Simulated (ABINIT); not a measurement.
**Run report: TiC, optical-spectrum calculation (part 1 of 2)**

System: TiC (Fm-3m, 2 atoms in the cell).
Method: Kohn-Sham DFT of a periodic cell, LDA, PseudoDojo NC SR LDA v0.4.1 standard, no spin polarisation (ABINIT 10.8.3).

The structure derives from a Materials Project entry.

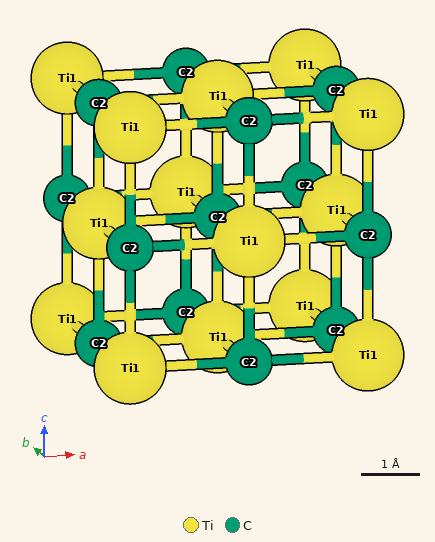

**Figure 1.** The structure as given in the input (ball-and-stick view of the cell 4 times as large as that of the calculation, set on its symmetry axes, seen slightly off an axis; atoms are numbered from 1 in the order of the input).

## Input
```
ndtset 3

pp_dirpath "./"
pseudos "Ti.upf, C.upf"

acell 3.0144001256 3.0144001256 3.0144001256 Angstrom
rprim
     0.0000000000     0.7071067812     0.7071067812
     0.7071067812     0.0000000000     0.7071067812
     0.7071067812     0.7071067812     0.0000000000
ntypat 2
znucl 22 6
natom 2
typat 1 2
chkprim 0
chksymtnons 0
tolsym 1.0e-6
xred
            0.0            0.0            0.0
            1/2            1/2            1/2

ecut 42.0
ecutsm 0.5

ngkpt 8 8 8
nshiftk 4
shiftk
     0.5000000000     0.5000000000     0.5000000000
     0.5000000000     0.0000000000     0.0000000000
     0.0000000000     0.5000000000     0.0000000000
     0.0000000000     0.0000000000     0.5000000000
istwfk *1

ixc 7

occopt 3
tsmear 0.00183747

nstep 80

iomode 3
prteig 0
prtebands 0

nband1 12
tolvrs1 1.0e-12
prtden1 1
prtwf1 0
kptopt1 1

iscf2 -3
getden2 1
nband2 24
nbdbuf2 4
tolwfr2 1.0e-12
nstep2 120
prtden2 0
kptopt2 1

optdriver3 8
wfk_task3 "wfk_optics_fullbz"
getwfk3 2
nband3 20
kptopt3 1
prtevk3 1
inclvkb3 2
```

## File optic.abi
```
&FILES
 ddkfile_1 = 'runo_DS3_1_EVK.nc',
 ddkfile_2 = 'runo_DS3_2_EVK.nc',
 ddkfile_3 = 'runo_DS3_3_EVK.nc',
 wfkfile = 'runo_DS3_WFK.nc'
/
&PARAMETERS
 broadening = 0.007350,
 domega = 0.002,
 maxomega = 0.8,
 scissor = 0.000000,
 tolerance = 0.002
/
&COMPUTATIONS
 num_lin_comp = 1,
 lin_comp = 11,
 num_nonlin_comp = 0
/
```

Machine: 1 thread of Arm Neoverse V2, 112 GiB of memory available, shared host.

Launch command:
```bash
abinit run.abi > log 2>&1
optic optic.abi > optic.log 2>&1
```

## Log
```
.Version 10.8.3 of ABINIT
 DATASET    1 : space group Fm -3 m (#225); Bravais cF (face-center cubic)
================================================================================
 Values of the parameters that define the memory need for DATASET  1.
     intxc =       0    ionmov =       0      iscf =       7    lmnmax =       6
     lnmax =       6     mgfft =      36  mpssoang =       3    mqgrid =    3001
     natom =       2  nloc_mem =       1    nspden =       1   nspinor =       1
    nsppol =       1      nsym =      48    n1xccc =    2501    ntypat =       2
    occopt =       3   xclevel =       1
       mpw =        1720          nfft =       46656          nkpt =          60
================================================================================
================================================================================

 DATASET    2 : space group Fm -3 m (#225); Bravais cF (face-center cubic)
================================================================================
 Values of the parameters that define the memory need for DATASET  2.
     intxc =       0    ionmov =       0      iscf =      -3    lmnmax =       6
     lnmax =       6     mgfft =      36  mpssoang =       3    mqgrid =    3001
     natom =       2  nloc_mem =       1    nspden =       1   nspinor =       1
    nsppol =       1      nsym =      48    n1xccc =    2501    ntypat =       2
    occopt =       3   xclevel =       1
       mpw =        1720          nfft =       46656          nkpt =          60
================================================================================
================================================================================

 DATASET    3 : space group Fm -3 m (#225); Bravais cF (face-center cubic)
================================================================================
 Values of the parameters that define the memory need for DATASET  3.
     intxc =       0    ionmov =       0      iscf =       7    lmnmax =       6
     lnmax =       6     mgfft =      36  mpssoang =       3    mqgrid =    3001
     natom =       2  nloc_mem =       1    nspden =       1   nspinor =       1
    nsppol =       1      nsym =      48    n1xccc =    2501    ntypat =       2
    occopt =       3   xclevel =       1
       mpw =        1720          nfft =       46656          nkpt =          60
================================================================================
================================================================================

--------------------------------------------------------------------------------
------------- Echo of variables that govern the present computation ------------
--------------------------------------------------------------------------------
 -outvars: echo values of preprocessed input variables --------
            acell      5.6963906713E+00  5.6963906713E+00  5.6963906713E+00 Bohr
              amu      4.78800000E+01  1.20110000E+01
          chkprim           0
      chksymtnons           0
             ecut      4.20000000E+01 Hartree
           ecutsm      5.00000000E-01 Hartree
           getden1          0
           getden2          1
           getden3          0
           getwfk1          0
           getwfk2          0
           getwfk3          2
             iscf1          7
             iscf2         -3
             iscf3          7
              ixc           7
           jdtset        1    2    3
                       outvar_i_n : Printing only first  50 k-points.
         kptrlatt        8   -8    8     -8    8    8     -8   -8    8
          kptrlen      6.44473036E+01
            natom           2
            nband1         12
            nband2         24
            nband3         20
           nbdbuf1          0
           nbdbuf2          4
           nbdbuf3          0
           ndtset           3
            ngfft          36      36      36
             nkpt          60
            nstep1         80
            nstep2        120
            nstep3         80
             nsym          48
           ntypat           2
                       prtocc : prtvol=0, do not print more k-points.
                       prtocc : prtvol=0, do not print more k-points.
                       prtocc : prtvol=0, do not print more k-points.
           occopt           3
        optdriver1          0
        optdriver2          0
        optdriver3          8
           prtden1          1
           prtden2          0
           prtden3          1
        prtebands           0
           prteig           0
           prtevk1          0
           prtevk2          0
           prtevk3          1
            prtwf1          0
            prtwf2          1
            prtwf3          1
            rprim      0.0000000000E+00  7.0710678120E-01  7.0710678120E-01
                       7.0710678120E-01  0.0000000000E+00  7.0710678120E-01
                       7.0710678120E-01  7.0710678120E-01  0.0000000000E+00
           shiftk      5.00000000E-01  5.00000000E-01  5.00000000E-01
          spgroup         225
           tolsym      1.00000000E-06
           tolvrs1     1.00000000E-12
           tolvrs2     0.00000000E+00
           tolvrs3     0.00000000E+00
           tolwfr1     0.00000000E+00
           tolwfr2     1.00000000E-12
           tolwfr3     0.00000000E+00
           tsmear      1.83747000E-03 Hartree
            typat      1  2
         wfk_task1          0
         wfk_task2          0
         wfk_task3          7
                       outvars : Printing only first  50 k-points.
           xangst      0.0000000000E+00  0.0000000000E+00  0.0000000000E+00
                       2.1315027701E+00  2.1315027701E+00  2.1315027701E+00
            xcart      0.0000000000E+00  0.0000000000E+00  0.0000000000E+00
                       4.0279564720E+00  4.0279564720E+00  4.0279564720E+00
             xred      0.0000000000E+00  0.0000000000E+00  0.0000000000E+00
                       5.0000000000E-01  5.0000000000E-01  5.0000000000E-01
            znucl       22.00000    6.00000

================================================================================

 chkinp: Checking input parameters for consistency, jdtset=   1.

 chkinp: Checking input parameters for consistency, jdtset=   2.

 chkinp: Checking input parameters for consistency, jdtset=   3.

================================================================================
== DATASET  1 ==================================================================

--- !DatasetInfo
iteration_state: {dtset: 1, }
dimensions: {natom: 2, nkpt: 60, mband: 12, nsppol: 1, nspinor: 1, nspden: 1, mpw: 1720, }
cutoff_energies: {ecut:  42.0, pawecutdg:  -1.0, }
electrons: {nelect:   1.60000000E+01, charge:   0.00000000E+00, occopt:   3.00000000E+00, tsmear:   1.83747000E-03, }
meta: {optdriver: 0, ionmov: 0, optcell: 0, iscf: 7, paral_kgb: 0, }
...

 Exchange-correlation functional for the present dataset will be:
  LDA: Perdew-Wang 92 LSD fit to Ceperley-Alder data - ixc=7
  J.P.Perdew and Y.Wang, PRB 45, 13244 (1992)

 Real(R)+Recip(G) space primitive vectors, cartesian coordinates (Bohr,Bohr^-1):
 R(1)=  0.0000000  4.0279565  4.0279565  G(1)= -0.1241324  0.1241324  0.1241324
 R(2)=  4.0279565  0.0000000  4.0279565  G(2)=  0.1241324 -0.1241324  0.1241324
 R(3)=  4.0279565  4.0279565  0.0000000  G(3)=  0.1241324  0.1241324 -0.1241324
 Unit cell volume ucvol=  1.3070262E+02 bohr^3
 Angles (23,13,12)=  6.00000000E+01  6.00000000E+01  6.00000000E+01 degrees

 getcut: wavevector=  0.0000  0.0000  0.0000  ngfft=  36  36  36
         ecut(hartree)=     42.000   => boxcut(ratio)=   2.16627

--- Pseudopotential description ------------------------------------------------
- pspini: atom type   1  psp file is ./Ti.upf
  22.00000  12.00000  180309                  znucl, zion, pspdat
12 -1012 2 -1 1568                            pspcod,pspxc,lmax,lloc,mmax
     nproj     2     2     2

- pspini: atom type   2  psp file is ./C.upf
   6.00000   4.00000  180309                  znucl, zion, pspdat
12 -1012 1 -1 1234                            pspcod,pspxc,lmax,lloc,mmax
     nproj     2     2     0

   3.07114594E+02                                ecore*ucvol(ha*bohr**3)
--------------------------------------------------------------------------------

================================================================================

--- !BeginCycle
iteration_state: {dtset: 1, }
solver: {iscf: 7, nstep: 80, nline: 4, wfoptalg: 0, }
tolerances: {tolvrs: 1.00E-12, }
...

     iter   Etot(hartree)      deltaE(h)  residm     vres2
 ETOT  1  -65.120435981108    -6.512E+01 2.473E-01 1.590E+03
 ETOT  2  -64.192353811394     9.281E-01 1.542E-01 6.703E+03
 ETOT  3  -65.444457152892    -1.252E+00 5.128E-02 1.510E+01
 ETOT  4  -65.447426587834    -2.969E-03 2.579E-02 5.143E+00
 ETOT  5  -65.448205995802    -7.794E-04 2.944E-02 1.066E+00
 ETOT  6  -65.448392070740    -1.861E-04 3.094E-02 2.503E-03
 ETOT  7  -65.448393562186    -1.491E-06 1.257E-02 1.684E-04
 ETOT  8  -65.448393620923    -5.874E-08 4.213E-03 7.183E-05
 ETOT  9  -65.448393636945    -1.602E-08 1.817E-03 6.128E-06
 ETOT 10  -65.448393638522    -1.577E-09 1.949E-03 8.933E-08
 ETOT 11  -65.448393638585    -6.337E-11 1.474E-03 8.077E-09
 ETOT 12  -65.448393638591    -5.201E-12 1.369E-03 3.820E-10
 ETOT 13  -65.448393638596    -4.917E-12 9.996E-04 3.467E-11
 ETOT 14  -65.448393638597    -1.080E-12 8.302E-04 8.651E-12
 ETOT 15  -65.448393638595     2.103E-12 5.990E-04 1.892E-13

 At SCF step   15       vres2   =  1.89E-13 < tolvrs=  1.00E-12 =>converged.

 Cartesian components of stress tensor (hartree/bohr^3)
  sigma(1 1)= -2.95674128E-07  sigma(3 2)=  0.00000000E+00
  sigma(2 2)= -2.95674128E-07  sigma(3 1)=  0.00000000E+00
  sigma(3 3)= -2.95674128E-07  sigma(2 1)=  0.00000000E+00
```
